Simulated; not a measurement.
# MgB2C2 (Pnnm): V_C, q = +1, part 2 of 2

Aim: the structure, spin and electronic states of V_C in MgB2C2 (Pnnm) with charge +1. The model is a cell of 80 host atoms with 1 C taken out.

Plane-wave PAW DFT, PBEsol; relaxation and single points of a defect supercell at fixed charge in a uniform background.

So far: The starting structure; Relaxation, PBEsol.

### 2. Relaxation, PBEsol (continued)

Level of this step: plane-wave PAW DFT, PBEsol; relaxation of all atoms of a defect supercell at fixed charge in a uniform background.

Step by step:

| step | energy less that of the first step (eV) | largest force component (eV/Å) |
| --- | --- | --- |
| 1 | 0.0000 | 2.8387 |
| 2 | -2.0828 | 1.7364 |
| 3 | -2.5464 | 0.4876 |
| 4 | -2.6266 | 0.5764 |
| 5 | -2.7543 | 0.0709 |
| 6 | -2.7595 | 0.0271 |
| 7 | -2.7604 | 0.0184 |

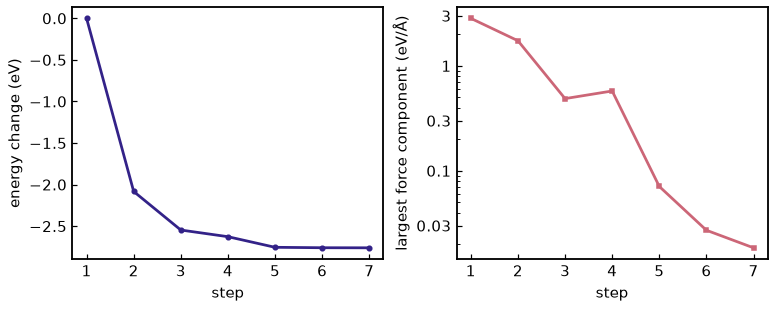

Energy and largest force along the relaxation.

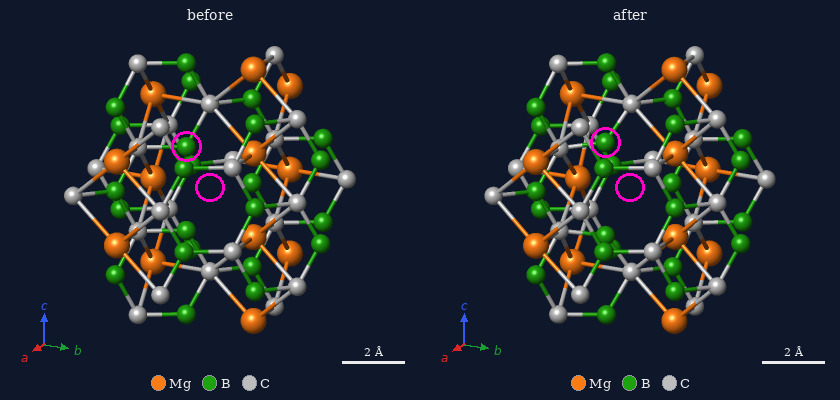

Before and after: the atoms that start within 5 Å of the centre. B71, which moves most, is ringed if it is among them. A ring with no atom in it marks the empty centre.

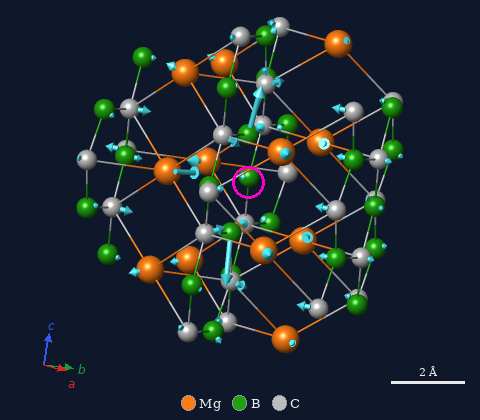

Displacements in the relaxation from the typed sites near the centre, exaggerated, the mean shift taken out; the longest in the cell stands for 0.17 Å. A ring marks the centre wherever it is empty.

The atoms that moved most (Å, from the sites as typed, ahead of the random displacement, the mean shift of all atoms taken out):

| atom | dx | dy | dz | length |
| --- | --- | --- | --- | --- |
| B71 | 0.052 | 0.026 | 0.159 | 0.169 |
| B52 | 0.050 | 0.024 | -0.156 | 0.166 |
| Mg42 | -0.125 | 0.067 | 0.000 | 0.142 |
| Mg41 | 0.060 | -0.033 | 0.000 | 0.069 |
| Mg62 | 0.053 | 0.027 | 0.003 | 0.060 |
| Mg43 | 0.052 | 0.027 | -0.003 | 0.059 |
| Mg63 | -0.054 | -0.001 | -0.008 | 0.054 |
| Mg44 | -0.053 | -0.001 | 0.008 | 0.054 |

The largest force component ends at 0.0184 eV/Å, within the tolerance of 0.02 eV/Å. The energy fell by 2.76 eV, counted from the randomly displaced start.

Neighbours of the ideal centre at the end:

| atom | distance (Å) |
| --- | --- |
| B45 | 1.564 |
| B52 | 1.747 |
| B71 | 1.751 |
| Mg42 | 2.273 |
| Mg44 | 2.342 |
| Mg63 | 2.342 |
| C57 | 2.684 |
| C77 | 2.685 |
| C76 | 2.689 |
| C56 | 2.690 |

### 3. Single point on the relaxed structure

The relaxed structure is kept and the sampling changed to a 2×2×2 shifted mesh. This run also reports how far each state near the gap is spread, and the spin density at the nuclei.

The sampling is now a 2×2×2 shifted mesh.

qp1_M1.point/input.yaml

```yaml
crystal:
  checkpoint: "../qp1_M1.relax.run"
  host: checkpoint
total_charge: 1
basis:
  ecutwfc: 420
  xc_grid: 2
hamiltonian:
  xc: pbesol
kpoints:
  mp_grid: { grid: [2, 2, 2], shift: [0.5, 0.5, 0.5] }
magnetization:
  spin_polarized: true
  initial_magnetization: 1
  spin_locking: { lock_magnetization: hard }
scf:
  occupations: { method: fermi_dirac, width: 0.01 }
  max_iter: 60
output:
  forces: true
  eigenvalues: true
  charged_corrections:
    epsilon: [10.49, 6.47, 9.37]
    static_epsilon: [15.98, 10.31, 13.23]
    defect_position: [0.497092, 0.282568, 0.625]
  eigenstates: { localisation: true }
  populations: true
  efg: {}
checkpoint:
  read: "../qp1_M1.relax.run"
  write: "../qp1_M1.point.run"
  compress: false
  write_wavefunctions: false
  write_every: 100000
```

Command:

```bash
$ dft run input.yaml --threads 4 --pin off --max-ram 6594MiB --backend cpu --events-out ev --progress --plain --runs-dir out
```

Numbers of over 12 decimals in the logs are rounded to 6 here.

What it wrote:

```text
[...]
crystal.checkpoint: the structure is that of <dir>, a `relax` run, at its step 7: its result, under pbesol at a charge of 1 e; 79 atoms read, 0 with a starting moment; crystal.structure_sha256 for this input is
[...]
Crystal: 79 atoms, lattice volume = 732.606 Å³
Basis set: ecut = 420 eV, 14317 PW (Γ), exchange–correlation on 120×120×150 points (8 copies of the dense FFT grid, shifted against one another)
Bands: 269, of which v1, the nominal top of the filled ones, is band 190 counted from 1 (189 counted from 0)
Symmetry: 1 space group operations
[...]
k-points: 4 of 8 (time reversal used)
[...]
Stability of the state it starts from, as read at its close in the collinear treatment: not read negative (Ritz values of 1 − χ₀K, real part plus size of imaginary part, from 1.1 to 1.6, by its mixing steps under no symmetry); [...]
Starting moments: Σ|m| = 1 μB on 79 of 79 sites; this step starts from the density that it was given
[...]
iter 1 solved again at ethr=3.37e-5 eV; its pass at ethr=3.10e-3 eV (dr2=1.28e-1 eV) is discarded
[...]
SCF iter   9: F=-43141.241329 eV  HF=-43141.241329 eV  |F-HF|=7.35e-10  |Δ(HF+E_count)|=   2.39e-9  Δρ=2.31e-7 (↑2.31e-7 ↓1.80e-7)  dr2=1.75e-9  dr2_m=8.07e-11  M=1.000 μB ∫|m|=1.086 μB  ethr=5.23e-12  ⟨swp⟩=3.0  Hψ=3970  notcnv=0
SCF 1 converged in 9 iterations: F = -43141.241329 eV  dr2 = 1.75e-9
[...]
SCF converged after 9 iterations
[...]
Magnetization: 1.0000 μB (190.0000 up, 189.0000 down)
Absolute magnetization: 1.0874 μB (∫|ρ↑−ρ↓|, with the PAW one-centre terms)
[...]
Per-site moments (μB) at R_I (Å): [(0.00101009, 0.950463), (0.00058772, 0.948315), (0.00069773, 0.947708), [... 76 left out ...]
Free energy (F): -43141.241329 eV
[...]
Internal energy: -43141.241329 eV  (E = F + TS)
E sigma→0 (E₀):  -43141.241329 eV
Fermi energy:    8.828908 (↑ 9.033806, ↓ 8.248920) eV
[...]
--- Forces (eV/Å), atoms counted from 1 ---
  atom   1  Mg    -0.01067300    -0.03539514    -0.00027387
  atom   2  Mg    -0.02047213    -0.05770839     0.00070940
  [... 39 atoms left out ...]
  atom  42  Mg     0.03602309    -0.09986345     0.00004291
  [... 1 atom left out ...]
  atom  44  Mg     0.04553745     0.12084032    -0.05257461
  atom  45  B     -0.00936758    -0.22055335     0.00005316
  [... 6 atoms left out ...]
  atom  52  B     -0.03997485     0.06665380    -0.09617819
  [... 3 atoms left out ...]
  atom  56  C      0.06746987     0.13366924     0.07619331
  atom  57  C      0.07594910     0.13747149     0.14034793
  [... 5 atoms left out ...]
  atom  63  Mg     0.04676332     0.11945184     0.05243148
  [... 7 atoms left out ...]
  atom  71  B     -0.04470351     0.06815071     0.08621518
  [... 4 atoms left out ...]
  atom  76  C      0.06605941     0.13669299    -0.07453144
  atom  77  C      0.07792902     0.13792108    -0.13349060
  [... 2 atoms left out ...]
  max |Σ_I F_I| component: 7.36e-6 eV/Å
--- PAW observables at the nuclei: V_zz in 10²¹ V/m², potentials from the cell's mean, atoms counted from 1 ---
  [... 82 lines on atoms farther from the defect left out ...]
  atom  42  Mg V_zz =    +1.223270   η = 0.3859   by run symmetry: allowed
            electrostatic potential = -1101.695239 V   contact ρ = 7762.740476 e/Å³   contact ρ_s (e/Å³): all electrons +0.231658, valence +0.235206
  [... 2 lines on atoms farther from the defect left out ...]
  atom  44  Mg V_zz =    +1.094192   η = 0.2809   by run symmetry: allowed
[...]
atom  45  B  V_zz =    -2.358292   η = 0.4074   by run symmetry: allowed
[...]
atom  52  B  V_zz =    -3.272219   η = 0.0838   by run symmetry: allowed
[...]
atom  56  C  V_zz =    +2.387407   η = 0.4215   by run symmetry: allowed
[...]
atom  57  C  V_zz =    +2.089281   η = 0.6175   by run symmetry: allowed
[...]
atom  63  Mg V_zz =    +1.094597   η = 0.2791   by run symmetry: allowed
[...]
atom  71  B  V_zz =    -3.284580   η = 0.0857   by run symmetry: allowed
[...]
atom  76  C  V_zz =    +2.382657   η = 0.4241   by run symmetry: allowed
[...]
atom  77  C  V_zz =    +2.086440   η = 0.6210   by run symmetry: allowed
[...]
F Makov-Payne    = n/a  (the rows are of the electrons' constant alone; dft place-levels tells what screens the charge)
[...]
--- Band table (eV; the first three rows and the last of 8) ---
[...]
[... further k-points left out ...]
--- Löwdin populations: 79 sites ---
  site symbol       q [e]    m [muB]
     0     Mg      8.3048     0.0008
     1     Mg      8.3044     0.0007
  [... 39 atoms left out ...]
    41     Mg      8.3500     0.0159
  [... 1 atom left out ...]
    43     Mg      8.3475     0.0183
    44      B      3.3994     0.2562
  [... 6 atoms left out ...]
    51      B      3.1937     0.0878
  [... 3 atoms left out ...]
    55      C      4.5983    -0.0017
    56      C      4.5994     0.0091
  [... 5 atoms left out ...]
    62     Mg      8.3475     0.0183
  [... 7 atoms left out ...]
    70      B      3.1914     0.0870
  [... 4 atoms left out ...]
    75      C      4.5984    -0.0018
    76      C      4.5995     0.0090
  [... 2 atoms left out ...]
  spilling = 0.005194 (of n_electrons = 379.000000)
```

The job ended after 2.2 min (4 threads of Arm Neoverse V2, shared host; peak memory 4 GiB).

In the SCF lines HF is the Harris–Foulkes energy and dr2 the Hartree energy of the density residual, in eV; the loop may stop once dr2 is under the threshold and the program's other checks hold. Hψ counts applications of the Hamiltonian.

Under PBEsol at a 2×2×2 shifted mesh the largest force component on this structure is 0.31 eV/Å, so it isn't at rest in these settings.

States next to the filling edge at the first k-point, on the run's own zero (eigenstates.tsv). The participation number counts the atoms that a state is spread over, of 79; bands count from 0.

| spin | band | energy (eV) | occupation | participation | largest share on | share |
| --- | --- | --- | --- | --- | --- | --- |
| down | 183 | 7.048 | 1.00 | 46.3 | C13 | 0.05 |
| down | 184 | 7.103 | 1.00 | 40.7 | C33 | 0.06 |
| down | 185 | 7.159 | 1.00 | 43.9 | C16 | 0.06 |
| down | 186 | 7.240 | 1.00 | 41.4 | B45 | 0.08 |
| down | 187 | 7.494 | 1.00 | 32.4 | C13 | 0.04 |
| down | 188 | 7.637 | 1.00 | 50.2 | C14 | 0.04 |
| down | 189 | 9.032 | 0.00 | 26.8 | B45 | 0.12 |
| down | 190 | 9.360 | 0.00 | 40.2 | B46 | 0.07 |
| down | 191 | 9.409 | 0.00 | 47.0 | B45 | 0.05 |
| down | 192 | 9.647 | 0.00 | 45.5 | B26 | 0.05 |
| down | 193 | 9.735 | 0.00 | 47.2 | B11 | 0.05 |
| up | 184 | 7.090 | 1.00 | 41.7 | C33 | 0.06 |
| up | 185 | 7.138 | 1.00 | 43.8 | C16 | 0.06 |
| up | 186 | 7.195 | 1.00 | 47.3 | B45 | 0.05 |
| up | 187 | 7.489 | 1.00 | 32.4 | C13 | 0.04 |
| up | 188 | 7.625 | 1.00 | 50.1 | C14 | 0.04 |
| up | 189 | 8.797 | 1.00 | 23.5 | B45 | 0.15 |
| up | 190 | 9.271 | 0.00 | 32.2 | B46 | 0.08 |
| up | 191 | 9.345 | 0.00 | 45.6 | B52 | 0.05 |
| up | 192 | 9.605 | 0.00 | 45.8 | B26 | 0.05 |
| up | 193 | 9.705 | 0.00 | 50.5 | B11 | 0.05 |
| up | 194 | 9.742 | 0.00 | 47.5 | B12 | 0.06 |

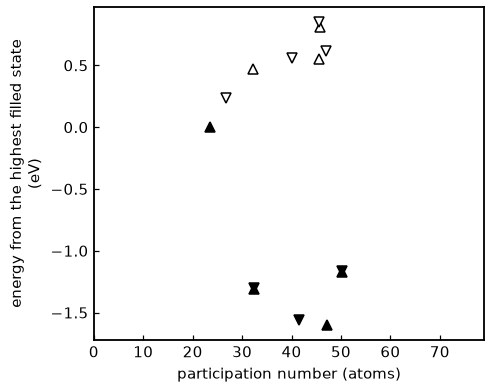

States next to the filling edge at the first k-point: energy against spread. Filled marks are occupied, open marks empty; triangles up and down are the spins.

Under PBEsol at the first k-point of a 2×2×2 shifted mesh, the highest filled state is spin up, spread over 23 of 79 atoms, and the lowest empty one, 0.23 eV above it, is spin down, spread over 27 of 79 atoms.

Löwdin populations of the atoms near the centre, and their excess over far atoms of the same element, which can also hold differences between inequivalent host sites (the log counts sites from 0):

| atom | distance from the centre (Å) | electrons | excess |
| --- | --- | --- | --- |
| B45 | 1.56 | 3.399 | 0.266 |
| B52 | 1.75 | 3.194 | 0.060 |
| B71 | 1.75 | 3.191 | 0.058 |
| Mg42 | 2.27 | 8.350 | 0.045 |
| Mg44 | 2.34 | 8.348 | 0.043 |
| Mg63 | 2.34 | 8.348 | 0.043 |
| C57 | 2.68 | 4.599 | -0.033 |
| C77 | 2.69 | 4.599 | -0.033 |

The largest moments in the atoms' spheres: B45 0.05, B64 0.02, B25 0.02, B52 0.02, B71 0.02, Mg42 0.01 μB.

Isotropic hyperfine couplings from the contact spin densities (Fermi contact term with core polarisation, no dipolar part), the largest:

| atom | isotope | distance from the centre (Å) | contact spin density (e/Å³) | A (MHz) |
| --- | --- | --- | --- | --- |
| B45 | 11B | 1.56 | 0.110 | 23.4 |
| Mg63 | 25Mg | 2.34 | 0.285 | -11.6 |
| Mg44 | 25Mg | 2.34 | 0.284 | -11.5 |
| Mg42 | 25Mg | 2.27 | 0.232 | -9.4 |
| C54 | 13C | 3.73 | 0.0435 | 7.2 |
| B25 | 11B | 3.21 | 0.0266 | 5.7 |
| B64 | 11B | 3.21 | 0.0264 | 5.6 |
| C76 | 13C | 2.69 | -0.0309 | -5.1 |
| C56 | 13C | 2.69 | -0.0309 | -5.1 |
| B48 | 11B | 3.56 | 0.0226 | 4.8 |

From the caveats of place-levels on the PBEsol run of this state at a 2×2×2 shifted mesh, each cut to its opening words:

- charge +1 (1 μB): how wide its charge is, is not read beside other atoms or cores, and a band state would take no correction
- charge +1 (1 μB): the host's ions (past the first shell or, of a walk that freed a part, those that it held) aren't shown at rest: they stand up to 0.144 Å off their sites, 1.11 [...]
- charge +1 (1 μB): the far atoms show a dipole or second moment of the defect's charge, for which the correction takes or leaves out 0.071 eV: further moments aren't read, and [...]
- charge +1 (1 μB): its sublattices stand up to 0.0267 Å off the host's, which by the two runs' forces adds about -0.06 eV to its energy against the host's, and moves the band [...]
- charge +1 (1 μB): its displacements don't fall off away from the defect: farther atoms stand 0.017 Å off the host's places

### 4. Outcome

```json
{
 "charge": "+1",
 "total moment": "1.00 μB, locked in the input",
 "energy gained in the first finished relaxation of this state as set up": "2.76 eV, from the randomly displaced start",
 "largest displacement from the ideal sites": "0.17 Å",
 "atoms nearest to the centre": "B 1.56, B 1.75, B 1.75, Mg 2.27, Mg 2.34, Mg 2.34 Å",
 "correction by place-levels, image charge and alignment (PBEsol)": "0.06 eV",
 "highest filled state at the first k-point": "spin up, spread over 23 of 79 atoms",
 "lowest empty state at the first k-point": "0.23 eV above it, spin down, spread over 27 of 79 atoms"
}
```

What this shows: At charge +1 the cell relaxes by 2.76 eV from its start (a figure that depends in part on that start) in its first finished relaxation; after the last one (PBEsol) atoms stand up to 0.17 Å from the ideal sites; at the first k-point the highest filled state is spread over 23 of 79 atoms and the lowest empty one lies 0.23 eV above it. place-levels (PBEsol) holds charge +1 at 1 μB, and puts (+2/+1) at 0.32 eV and (+1/0) at 0.64 eV above the valence top, with a gap of 1.27 eV. The energy fell by 2.760 eV from the randomly displaced start; against the sites as typed, B71 ends farthest off, by 0.17 Å, once the mean shift is taken out. Keep in mind: the images are only 8.5 Å apart; PBEsol makes the gap too small and tends to spread out bound carriers; force components of up to 0.31 eV/Å remain in a run at the final settings.

[Logs are printed without paths, hosts, clocks, repeated set-up lines and the standing remarks that a program may print on its own settings, such as how far it seeks lower states.]

[Hosts, paths, dates, database ids (printed as entryN), source tags and the programs' standing remarks are cut or masked in the printed files.]

[A defect's name tells the site on which it was built; relaxed atoms can leave that site.]

[For some hosts the program warned that the k-mesh of the response run may be too coarse for force constants and the static dielectric constant; such warnings are not shown here.]
